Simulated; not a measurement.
# Zr2TiO6: properties of a relaxed candidate

The task, for Zr2TiO6: compute bands, density of states and charges, tighten the relaxation and compute its phonons.

Program: an electronic-structure code. Level of theory: DFT PBE, scalar-relativistic, plane waves, PAW. These are calculated values, not measurements.

2 further runs of the same task are left out: 1 that didn't finish, 1 set aside as unsound or not needed. Runs told in other sessions of the task aren't counted.

### Step 1. Starting point

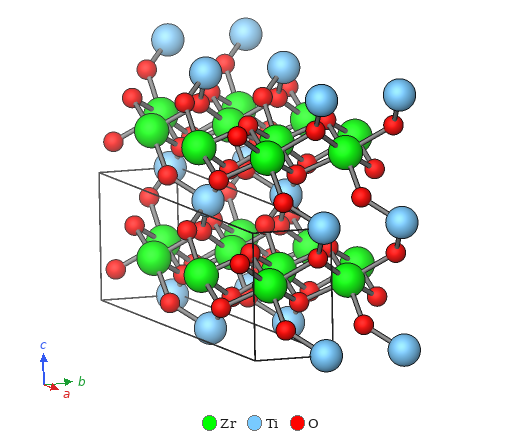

The starting structure, seen slightly off an axis (zirconium green, titanium blue, oxygen red). 1×2×2 cells are drawn. Atoms on the faces are drawn again on the opposite ones. The cell drawn here is the conventional one.

As a file:

```
CELL_PARAMETERS angstrom
7.46138 -1.62005 0.00000
7.46138 1.62005 0.00000
-0.23208 0.00000 4.90804
ATOMIC_POSITIONS crystal
Zr 0.33902 0.35308 0.49318
Zr 0.64692 0.66098 0.50682
Ti 0.08778 0.91222 0.00000
O 0.42192 0.45766 0.18693
O 0.76878 0.78780 0.31026
O 0.08368 0.10271 0.28547
O 0.89729 0.91632 0.71453
O 0.21220 0.23122 0.68974
O 0.54234 0.57808 0.81307
```

The cell was relaxed beforehand at this level, from a generated guess; it needn't be the stable form of this composition. At a tolerance of 0.02 Å it has space group C2 (No. 5); it has 13.18 Å³/atom, an uncorrected energy of -3.20 eV/atom over the elements.

### Step 2. Bands, states and charges

Contents of input.yaml:

```yaml
crystal:
  lattice:
    - [7.461381492, -1.6200463354, 0.0]
    - [7.461381492, 1.6200463354, 0.0]
    - [-0.2320768966, 0.0, 4.908041742]
  atoms:
    - { symbol: Zr, position: [0.3390190666, 0.3530768795, 0.4931762218] }
    - { symbol: Zr, position: [0.6469231205, 0.6609809334, 0.5068237782] }
    - { symbol: Ti, position: [0.0877759151, 0.9122240849, 0.0] }
    - { symbol: O, position: [0.4219233668, 0.4576561813, 0.1869340918] }
    - { symbol: O, position: [0.7687763792, 0.787804093, 0.3102598087] }
    - { symbol: O, position: [0.0836823027, 0.1027136814, 0.2854703657] }
    - { symbol: O, position: [0.8972863186, 0.9163176973, 0.7145296343] }
    - { symbol: O, position: [0.212195907, 0.2312236208, 0.6897401913] }
    - { symbol: O, position: [0.5423438187, 0.5780766332, 0.8130659082] }
basis:
  ecutwfc: 420
kpoints:
  mp_grid: { grid: [8, 8, 6] }
  band_path:
    path:
      - [[0.0, 0.0, 0.0], [-0.26181208, 0.26181208, 0.0]]
      - [[-0.73818792, -0.26181208, 0.0], [-0.5, -0.5, 0.0], [0.0, 0.0, 0.0], [-0.5, -0.5, 0.5], [-0.73988234, -0.26011766, 0.5]]
      - [[-0.26011766, 0.26011766, 0.5], [0.0, 0.0, 0.5], [0.0, 0.0, 0.0]]
      - [[-0.5, 0.0, 0.5], [0.0, 0.0, 0.0], [-0.5, 0.0, 0.0]]
    npoints: 14
hamiltonian:
  xc: pbe
scf:
  occupations: { method: gaussian, width: 0.02 }
  n_extra_bands: 22
output:
  forces: true
  stress: true
  eigenvalues: true
  populations: true
  dos: { projected: true, de: 0.02, nscf_kmesh: { grid: [12, 12, 9] } }
  bader: true
  write_density: true
  write_potential: true
  elf: true
  volumetric_format: npy
```

Started as:

```console
$ dft run input.yaml --threads 4 --pin off --max-ram 8192MiB --backend cpu --events-out ev --progress --plain --runs-dir out
```

The program printed:

```text
Warning: RAYON_NUM_THREADS=4 ignored (pool sized by the plan → 4); use --threads N
basis.fft_grid_basis auto: the FFT boxes are laid along the combinations [[1, -1, 0], [0, 1, 0], [0, 0, 1]] of the cell's own vectors, 3.240, 7.635 and 4.914 Å long. The dense box has 24×54×36 points. Along the cell's own vectors, as sized, it would have 54×54×36, 2.25 times as many. Of the 2 symmetry operations that the crystal satisfies within crystal.symmetry.tolerance (time reversal apart; of a slab, those that keep its plane) the dense box along the cell's own vectors carries 2, and the one as laid loses 1 of those. basis.fft_grid_basis: typed keeps the cell's own vectors: state it where this run's energies or levels are differenced outside the engine with another run's, or held beside a run that keeps those vectors. Those combinations have planes normal to reciprocal vector 3, as the cell's own vectors have. Each planar average written beside output.write_density, output.write_potential has a row for each plane of the box: 36. The volumetric files lie along those combinations, not along the cell's own vectors: a cube or XSF file states them, and fields.json those of NumPy files.
scf.n_extra_bands = 22 over 36 filled bands (N_el = 72.0): the run solves 58 bands
Engine: dft, aarch64-unknown-linux-gnu
Pseudopotentials: kind: paw
Pseudopotential: Zr, paw, valence charge 12, recommended cutoff 420 eV (normal), Zr.paw
Pseudopotential: Ti, paw, valence charge 12, recommended cutoff 420 eV (normal), Ti.paw
Pseudopotential: O, paw, valence charge 6, recommended cutoff 420 eV (normal), O.paw
Functional definition: PBE
  parameter kappa = 0.804
  parameter beta = 0.06672455060314922
  exchange = pbe_x(kappa = kappa, mu = beta*pi^2/3)
  correlation = pbe_c(beta = beta)
Crystal: 9 atoms, lattice volume = 118.655 Å³
Basis set: ecut = 420 eV, 2347 PW (Γ), FFT grids on a1−a2, a2, a3, exchange–correlation on 48×108×72 points (8 copies of the dense FFT grid, shifted against one another)
Bands: 58, of which v1, the nominal top of the filled ones, is band 36 counted from 1 (35 counted from 0)
Symmetry: 2 space group operations
Space group: C2 (ITA 5), of the structure as read, at distance tolerance 4.9e-5 Å
k-points: 114 of 384 (time reversal used)
Non-local potential: Zr, projectors of the file, l = 0: 3, l = 1: 2, l = 2: 2, l = 3: 2
Non-local potential: Ti, projectors of the file, l = 0: 3, l = 1: 2, l = 2: 3, l = 3: 1
Non-local potential: O, projectors of the file, l = 0: 2, l = 1: 2, l = 2: 1
PAW form: soft (Blöchl's): semilocal exchange-correlation on the pseudo side does not see the compensation charge
PAW one-centre angular grid: Zr, 590 points (default); XC on 64 Gauss nodes
PAW one-centre angular grid: Ti, 590 points (default); XC on 64 Gauss nodes
PAW one-centre angular grid: O, 110 points (default); XC on 64 Gauss nodes
Initial density: superposition of atomic densities (neutral atoms: chi_scale 0, normalization atom), corrected by the library's trained network
Initial wavefunctions: pseudopotential atomic-orbital guess
Functional: x = pbe(κ = 0.804, μ = 0.2195149727645171), c = pbe(β = 0.06672455060314922)
SCF iter   1: F=—  HF=-14285.931894 eV  |F-HF|=—  |Δ(HF+E_count)|=         —  Δρ=2.58e-3  dr2=4.70e-3  ethr=1.77e-3  ⟨swp⟩=5.8  Hψ=25592  notcnv=0  defer=1049
preconditioner: auto → Resta (q_TF=auto, 2.510 Å⁻¹)  ε∞=3.3  [insulator: Δε(μ)=3.229 eV  Ē_g=17.522 eV  σ=0.020 eV  W_gap=1.00  n_scr=30 (ndim 8)  ℏωp=26.4 eV  f_vac=0.088  D(μ)=0.00/eV (n_scr^D=0)  ε∞_Penn≈3.3]
SCF iter   2: F=—  HF=-14285.932542 eV  |F-HF|=—  |Δ(HF+E_count)|=   6.49e-4  Δρ=1.36e-3  dr2=9.86e-4  ethr=6.52e-6  ⟨swp⟩=2.0  Hψ=12364  notcnv=0  defer=1771
SCF iter   3: F=—  HF=-14285.933076 eV  |F-HF|=—  |Δ(HF+E_count)|=   5.34e-4  Δρ=7.13e-4  dr2=3.81e-4  ethr=1.37e-6  ⟨swp⟩=2.0  Hψ=7519  notcnv=0  defer=1771
SCF iter   4: F=—  HF=-14285.933295 eV  |F-HF|=—  |Δ(HF+E_count)|=   2.19e-4  Δρ=3.68e-4  dr2=1.43e-4  ethr=5.29e-7  ⟨swp⟩=2.0  Hψ=7446  notcnv=0  defer=1771
SCF iter   5: F=—  HF=-14285.933294 eV  |F-HF|=—  |Δ(HF+E_count)|=   1.45e-6  Δρ=8.73e-5  dr2=6.89e-6  ethr=1.99e-7  ⟨swp⟩=2.0  Hψ=7220  notcnv=0  defer=1771
SCF iter   6: F=—  HF=-14285.933246 eV  |F-HF|=—  |Δ(HF+E_count)|=   4.83e-5  Δρ=4.55e-5  dr2=2.21e-6  ethr=9.57e-9  ⟨swp⟩=2.0  Hψ=7276  notcnv=0  defer=1771
SCF iter   7: F=—  HF=-14285.933247 eV  |F-HF|=—  |Δ(HF+E_count)|=   1.05e-6  Δρ=1.04e-5  dr2=1.02e-7  ethr=3.08e-9  ⟨swp⟩=2.0  Hψ=6972  notcnv=0  defer=1771
SCF iter   8: F=-14285.933247 eV  HF=-14285.933247 eV  |F-HF|=1.89e-8  |Δ(HF+E_count)|=   1.50e-7  Δρ=5.86e-6  dr2=3.75e-8  ethr=1.39e-10  ⟨swp⟩=14.8  Hψ=44418  notcnv=0
SCF 1 converged in 8 iterations: F = -14285.933247 eV  dr2 = 3.75e-8
NSCF: frozen V_eff on 130 k-points
NSCF: frozen V_eff on 355 k-points
SCF converged after 8 iterations
Free energy (F): -14285.933247 eV
Harris-Foulkes:  -14285.933247 eV  (|F-HF|=1.89e-8)
Internal energy: -14285.933247 eV  (E = F + TS)
E sigma→0 (E₀):  -14285.933247 eV
Fermi energy:    9.024468 eV
--- Per-component energies (eV) ---
  E_band       = -543.178294
  E_kinetic    = 1992.343184
  E_local      = -5058.657276  (includes V_loc(G=0)·N_el)
  E_nonlocal   = 441.330061
  E_hartree    = 1846.588792
  E_xc         = -867.576244
  E_vxc        = -1073.705688  (∫ρ·V_xc dr)
  E_paw        = -7898.441103  (= ΣΔE_a)
  E_vpaw       = -537.680249  (= ΣTr[D̂ρ^β])
  E_aug_tail   = 0.014932  (compensation charges beyond the density's cutoff)
  E_ewald      = -4741.535593
  E_smearing   = -0.000000  (= −TS)
  E_closure    = 0.000000  (closes the sum)
  Σ components = -14285.933247   (vs F -14285.933247, Δ=0.00e0)
--- Forces (eV/Å), atoms counted from 1 ---
  atom   1  Zr     0.00073668     0.00004007     0.00489545
  atom   2  Zr    -0.00073668     0.00004007    -0.00489545
  atom   3  Ti     0.00000000     0.00306691     0.00000000
  atom   4  O      0.00036781    -0.00300684     0.00023575
  atom   5  O      0.00258065    -0.00060257    -0.00154124
  atom   6  O      0.00261292     0.00204322     0.00508391
  atom   7  O     -0.00261292     0.00204322    -0.00508391
  atom   8  O     -0.00258065    -0.00060257     0.00154124
  atom   9  O     -0.00036781    -0.00300684    -0.00023575
  max |Σ_I F_I| component: 1.47e-5 eV/Å
--- Stress (GPa, compression-positive) ---
        0.020234       0.000000      -0.008288
        0.000000      -0.048256       0.000000
       -0.008288       0.000000       0.015137
  P = ⅓ Tr σ = -0.0043 GPa (-0.043 kbar)
--- Band table (eV; the first three rows and the last of 114) ---
  k-point 0: bands = ["-48.8659", "-40.0667", "-40.0213", "-25.1875", "-25.1084", "-25.0724", "-18.6116", "-18.3154", "-18.1772", "-18.0307", "-17.9228", "-17.8360", "-9.6316", "-8.9927", "-8.7214", "-8.5141", "-8.1687", "-7.9698", "3.1161", "3.3392", "3.5272", "3.6907", "3.8998", "4.1796", "4.4055", "4.9195", "5.1852", "5.6214", "5.7070", "5.7705", "6.0203", "6.5506", "6.7184", "6.8787", "7.1184", "7.3740", "10.7328", "10.8695", "11.0900", "11.5813", "11.9287", "12.0643", "12.8916", "12.9419", "13.0440", "13.6302", "13.7626", "14.0957", "15.7279", "16.7196", "16.9612", "17.0184", "17.1735", "17.5918", "18.6436", "20.6421", "21.4349", "21.7828"]
  k-point 1: bands = ["-48.8659", "-40.0667", "-40.0213", "-25.1877", "-25.1084", "-25.0725", "-18.6102", "-18.3185", "-18.1781", "-18.0310", "-17.9228", "-17.8359", "-9.5813", "-9.0335", "-8.7379", "-8.5007", "-8.1544", "-7.9888", "3.1143", "3.3499", "3.4956", "3.7442", "3.9150", "4.2191", "4.3952", "4.8999", "5.2931", "5.6387", "5.7077", "5.8728", "6.0691", "6.4456", "6.5625", "6.8604", "7.0447", "7.2450", "10.7295", "10.8634", "11.1502", "11.5518", "11.9494", "12.1102", "12.8472", "12.9730", "13.1403", "13.6776", "13.7728", "14.3379", "15.5420", "16.7097", "16.9495", "16.9796", "17.3913", "17.8099", "18.3841", "20.0607", "21.3658", "21.5858"]
  k-point 2: bands = ["-48.8659", "-40.0666", "-40.0212", "-25.1880", "-25.1084", "-25.0728", "-18.6076", "-18.3247", "-18.1799", "-18.0316", "-17.9227", "-17.8358", "-9.4555", "-9.1282", "-8.7682", "-8.4783", "-8.1769", "-7.9859", "3.0473", "3.3169", "3.4853", "3.9250", "4.0743", "4.2973", "4.3621", "4.9300", "5.4370", "5.5402", "5.6485", "5.9600", "6.1308", "6.3566", "6.5158", "6.7685", "6.8640", "6.9394", "10.6962", "10.8306", "11.3426", "11.5524", "11.9868", "12.2058", "12.7034", "12.9366", "13.4109", "13.6140", "13.7883", "15.0809", "15.3116", "16.6415", "16.9142", "17.0052", "17.4288", "17.8784", "18.4400", "19.3172", "20.4446", "21.6012"]
  k-point 113: bands = ["-48.8659", "-40.0664", "-40.0214", "-25.1881", "-25.1083", "-25.0729", "-18.6009", "-18.3211", "-18.1876", "-18.0390", "-17.9229", "-17.8355", "-9.2680", "-9.1147", "-8.9980", "-8.5565", "-8.0287", "-8.0223", "2.9344", "3.4064", "3.6052", "3.8757", "4.1405", "4.3790", "4.4595", "5.1390", "5.1694", "5.5051", "5.6078", "5.6446", "6.0728", "6.1536", "6.6608", "6.7552", "6.9023", "7.1355", "10.7789", "10.7939", "11.3188", "11.4724", "11.9878", "12.1555", "12.9775", "13.0638", "13.3532", "13.5963", "13.6630", "15.0971", "15.7911", "16.7106", "16.8499", "17.0289", "17.4205", "17.4596", "17.9631", "19.5488", "20.3449", "21.2410"]
--- Löwdin populations: 9 sites ---
  site symbol       q [e]
     0     Zr     10.5348
     1     Zr     10.5348
     2     Ti     10.6469
     3      O      6.6549
     4      O      6.6455
     5      O      6.6938
     6      O      6.6938
     7      O      6.6455
     8      O      6.6549
  spilling = 0.004100 (of n_electrons = 72.000000)
--- Bader charges: 9 sites ---
  site symbol  charge [e]  shift [e]
     0     Zr      2.5842     0.0006
     1     Zr      2.5842     0.0006
     2     Ti      2.2429     0.0056
     3      O     -1.1883     0.0022
     4      O     -1.2558     0.0004
     5      O     -1.2616     0.0008
     6      O     -1.2616     0.0008
     7      O     -1.2558     0.0004
     8      O     -1.1883     0.0022
  estimated error of the sums over rays = 4.4e-4 e
```

It took 1.8 min on 4 threads of Arm Neoverse V2, shared host; peak memory 1.5 GiB.

By site:

```tsv
atom	Löwdin electrons	Bader charge (e)	Bader volume (Å³)
Zr1	10.53	+2.58	10.7
Zr2	10.53	+2.58	10.7
Ti3	10.65	+2.24	7.7
O4	6.65	-1.19	14.5
O5	6.65	-1.26	15.7
O6	6.69	-1.26	14.6
O7	6.69	-1.26	14.6
O8	6.65	-1.26	15.7
O9	6.65	-1.19	14.5
```

The Löwdin counts miss 0.30 of the 72 electrons, which the atomic orbitals do not span, so they are no charges.

bands.tsv at the labelled points (eV, zero at the valence-band top; the bands nearest the gap):

```tsv
point	band 33	band 34	band 35	band 36	band 37	band 38	band 39	band 40
Γ	-0.69	-0.53	-0.29	-0.03	3.33	3.46	3.68	4.17
C	-1.12	-0.99	-0.74	-0.54	3.34	3.50	3.64	4.85
C2	-1.12	-0.99	-0.74	-0.54	3.34	3.50	3.64	4.85
Y2	-0.77	-0.69	-0.51	-0.03	3.28	3.44	3.49	4.17
Γ	-0.69	-0.53	-0.29	-0.03	3.33	3.46	3.68	4.17
M2	-0.75	-0.65	-0.50	-0.27	3.37	3.39	3.91	4.07
D	-0.93	-0.57	-0.51	-0.27	3.24	3.50	3.63	4.85
D2	-0.93	-0.57	-0.51	-0.27	3.24	3.50	3.63	4.85
A	-0.84	-0.76	-0.68	-0.63	3.27	3.41	4.04	4.19
Γ	-0.69	-0.53	-0.29	-0.03	3.33	3.46	3.68	4.17
L2	-0.89	-0.56	-0.49	-0.29	3.24	3.50	3.64	4.81
Γ	-0.69	-0.53	-0.29	-0.03	3.33	3.46	3.68	4.17
V2	-1.05	-0.94	-0.75	-0.58	3.34	3.50	3.63	4.86
```

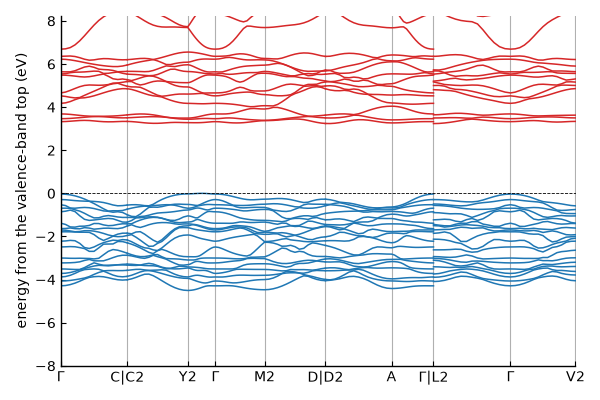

Bands along the path; filled bands blue, empty bands red. Deeper bands lie below the window drawn.

States per cell in windows of 1 eV, from dos.tsv and pdos.tsv (zero at the valence-band top):

| from | to | total | Zr 4d | Ti 3d | O 2p |
| --- | --- | --- | --- | --- | --- |
| -4 | -3 | 10.70 | 1.79 | 0.99 | 7.47 |
| -3 | -2 | 6.68 | 0.67 | 0.41 | 5.24 |
| -2 | -1 | 9.63 | 0.61 | 0.38 | 8.28 |
| -1 | 0 | 7.46 | 0.21 | 0.11 | 6.96 |
| 0 | 1 | 0.00 | 0.00 | 0.00 | 0.00 |
| 1 | 2 | 0.00 | 0.00 | 0.00 | 0.00 |
| 2 | 3 | 0.00 | 0.00 | 0.00 | 0.00 |
| 3 | 4 | 5.98 | 0.79 | 4.30 | 0.75 |
| 4 | 5 | 4.90 | 3.07 | 0.84 | 0.71 |
| 5 | 6 | 8.01 | 5.01 | 1.18 | 1.40 |
| 6 | 7 | 3.17 | 1.11 | 1.01 | 0.74 |
| 7 | 8 | 1.34 | 0.49 | 0.04 | 0.14 |
| 8 | 9 | 3.87 | 2.05 | 0.07 | 0.58 |

A further 38 or so states lie below the table's range.

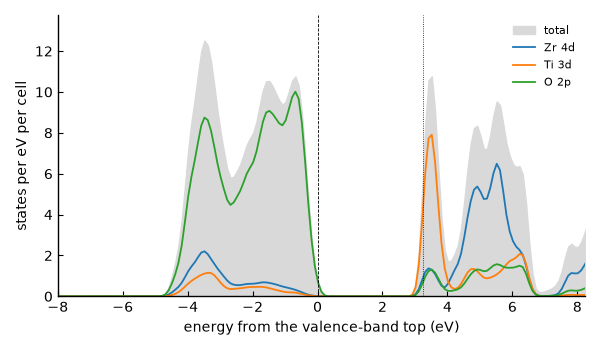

Total and projected density of states, smoothed over about 0.40 eV. The dotted line marks the lowest empty level found on the path.

Axes a, b and c in the maps are those of this run's conventional cell (a, b, c = 14.923, 3.240, 4.914 Å).

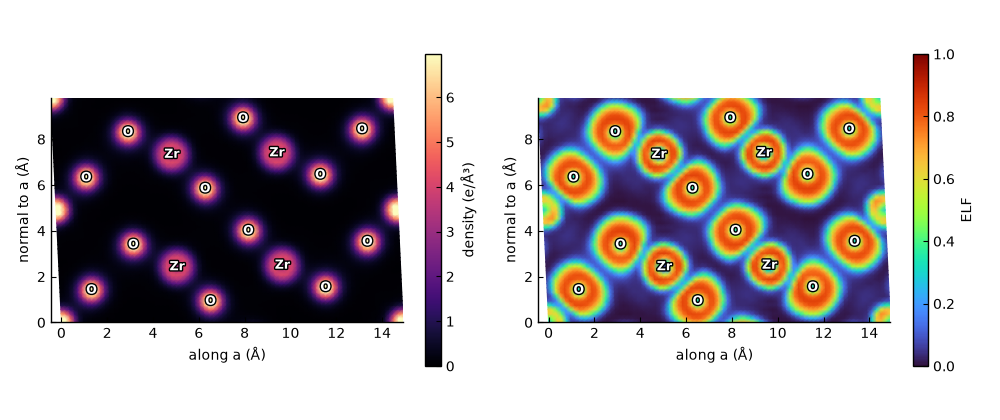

Density (left) and ELF (right) in a lattice plane of the grid's cell (edges 14.92 and 4.91 Å, at 0.007 of the third edge), which holds Zr and O. Only atoms in the plane are labelled; the density scale stops at 6.97 e/Å³. Both are smooth fields of the valence electrons: close to the nuclei they are not physical.

Outside the cores ELF peaks at 0.84 in the shell around O, 0.6 Å from O; 0.83 beside O, off the lines to its neighbours, 0.7 Å from O.

### Step 3. A further run, with the input changed

Contents of input.yaml:

```yaml
crystal:
  lattice:
    - [7.461381492, -1.6200463354, 0.0]
    - [7.461381492, 1.6200463354, 0.0]
    - [-0.2320768966, 0.0, 4.908041742]
  atoms:
    - { symbol: Zr, position: [0.3390190666, 0.3530768795, 0.4931762218] }
    - { symbol: Zr, position: [0.6469231205, 0.6609809334, 0.5068237782] }
    - { symbol: Ti, position: [0.0877759151, 0.9122240849, 0.0] }
    - { symbol: O, position: [0.4219233668, 0.4576561813, 0.1869340918] }
    - { symbol: O, position: [0.7687763792, 0.787804093, 0.3102598087] }
    - { symbol: O, position: [0.0836823027, 0.1027136814, 0.2854703657] }
    - { symbol: O, position: [0.8972863186, 0.9163176973, 0.7145296343] }
    - { symbol: O, position: [0.212195907, 0.2312236208, 0.6897401913] }
    - { symbol: O, position: [0.5423438187, 0.5780766332, 0.8130659082] }
basis:
  ecutwfc: 420
kpoints:
  mp_grid: { grid: [8, 8, 6] }
hamiltonian:
  xc: pbe
  hubbard: { sites: [{ species: Zr, l: f, u_eff: 30.0 }] }
scf:
  occupations: { method: gaussian, width: 0.02 }
  max_iter: 80
output:
  forces: true
  eigenvalues: true
  stress: true
```

Started as:

```console
$ dft run input.yaml --threads 4 --pin off --max-ram 8192MiB --backend cpu --events-out ev --progress --plain --runs-dir out
```

The program printed:

```text
Error: inconsistent input (hamiltonian.hubbard.sites[].l, hamiltonian.hubbard.sites[].shell): the file of Zr doesn't list 4f, and it can't be added: PBE doesn't bind the shell 4f of the free atom, whose level lies at +1.03 eV. Type an atom or ion with it (hamiltonian.pseudopotentials.projection_atoms), take another file or name another shell
```

Wall time 0.1 s (4 threads of Arm Neoverse V2, shared host); peak memory 0.084 GiB.

### Step 4. What went wrong

The run ended at the input check. It says: «inconsistent input (hamiltonian.hubbard.sites[].l, hamiltonian.hubbard.sites[].shell): the file of Zr doesn't list 4f, and it can't be added: PBE doesn't bind the shell 4f of the free atom, whose level lies at +1.03 eV ...»

Look at the input: hamiltonian.hubbard.sites is [{species: Zr, l: f, u_eff: 30.0}]. The Hubbard term names a species or shell that the system's potentials don't have.

What to do: delete hamiltonian.hubbard.sites.

(Continued in part 2 of 3.)
